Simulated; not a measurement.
Single-point calculation, with input and output: C2H6Cd

The run: single-point calculation of C2H6Cd. Method and program: RHF/STO-3G.

The geometry comes from this level: PBE0-D4/def2-TZVP.

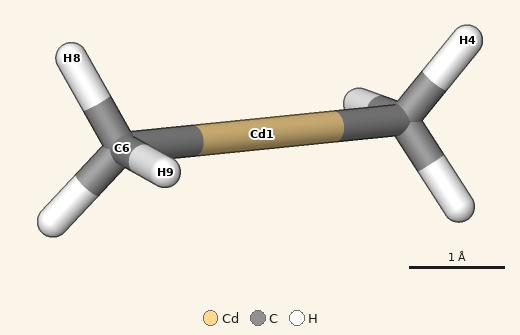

**Figure 1.** The structure as given in the input (stick view, seen at a tilt; atoms are numbered from 1 in the order of the input). Sticks mark near contacts.

Input
```yaml
crystal:
  periodic: [false, false, false]
  atoms:
    - {symbol: Cd, position_ang: [0.000207, 0.000190, 0.000004]}
    - {symbol: C, position_ang: [-0.003218, -0.014399, 2.113640]}
    - {symbol: H, position_ang: [-0.435785, 0.909013, 2.504066]}
    - {symbol: H, position_ang: [1.013897, -0.106543, 2.499955]}
    - {symbol: H, position_ang: [-0.590436, -0.854162, 2.490709]}
    - {symbol: C, position_ang: [0.003576, 0.014649, -2.113634]}
    - {symbol: H, position_ang: [-1.017985, 0.018344, -2.499132]}
    - {symbol: H, position_ang: [0.513784, -0.868525, -2.503403]}
    - {symbol: H, position_ang: [0.515960, 0.901444, -2.492196]}
basis:
  gaussian: {orbitals: STO-3G}
hamiltonian: {xc: hf}
scf: {omitted_lower_state_checks: [starts]}
output: {orbitals: {seedname: orbitals}}
```

Run on 4 threads of Arm Neoverse V1, 23 GiB of memory available, shared host.

Launch command:
```bash
dft run in.yaml --threads 4 --pin off --events-out ev --progress --plain --max-ram 3916MiB
```

The program's output
```
Functional definition: HF
  name "HF"
  cite "Fock, Z. Phys. 61, 126 (1930) doi:10.1007/BF01340294"
  parent pbe
  exchange = exact_x
  correlation = 0
these checks for a lower state are left out or cut short: starts
577 factors; integrals over basis functions are off by at most 4.7e-4 eV
mean field evaluation 1: about -149387.2348 eV, gradient 1.3e1 eV
mean field evaluation 2: about -149387.3326 eV, gradient 1.3e1 eV
mean field evaluation 4: about -149388.2964 eV, gradient 3.9e-1 eV
mean field evaluation 8: about -149388.2956 eV, gradient 1.6e-4 eV
mean field -149388.29557899 eV, -5489.9186035043 hartree, gradient 3.9e-6 eV, S^2 0.000000; 0 other end points of the search recorded, 0 dependent functions left out
reference -149388.29557899 eV, -5489.9186035043 hartree; 33, 33 occupied and 10, 10 virtual orbitals, 577 factors
Total energy: -149388.29557899 eV, -5489.9186035043 hartree
Checks for a lower state left out: starts
```

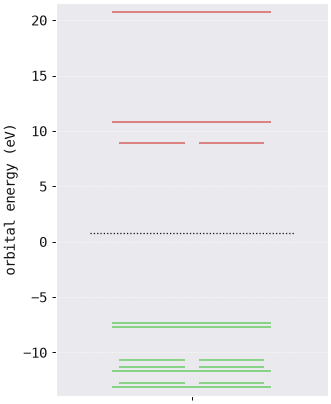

**Figure 2.** Orbital energies near the frontier; the dotted line parts filled from empty levels, and levels within 0.02 eV of each other stand side by side. Highest filled −7.33 eV, lowest empty 8.93 eV, 16.26 eV apart.

Summary

| quantity | value |
| --- | --- |
| outcome | converged |
| total energy | −149388.2956 eV |
| SCF solution under orbital rotations | stable |
| HOMO | −7.33 eV |
| LUMO | 8.93 eV |
| peak memory | 0.3 GiB |

Timing: the run behind this (9 atoms in its input) needed 0.2 s of wall time on 4 threads of Arm Neoverse V1. The machine was shared, so the time is rough. The program was a development build.
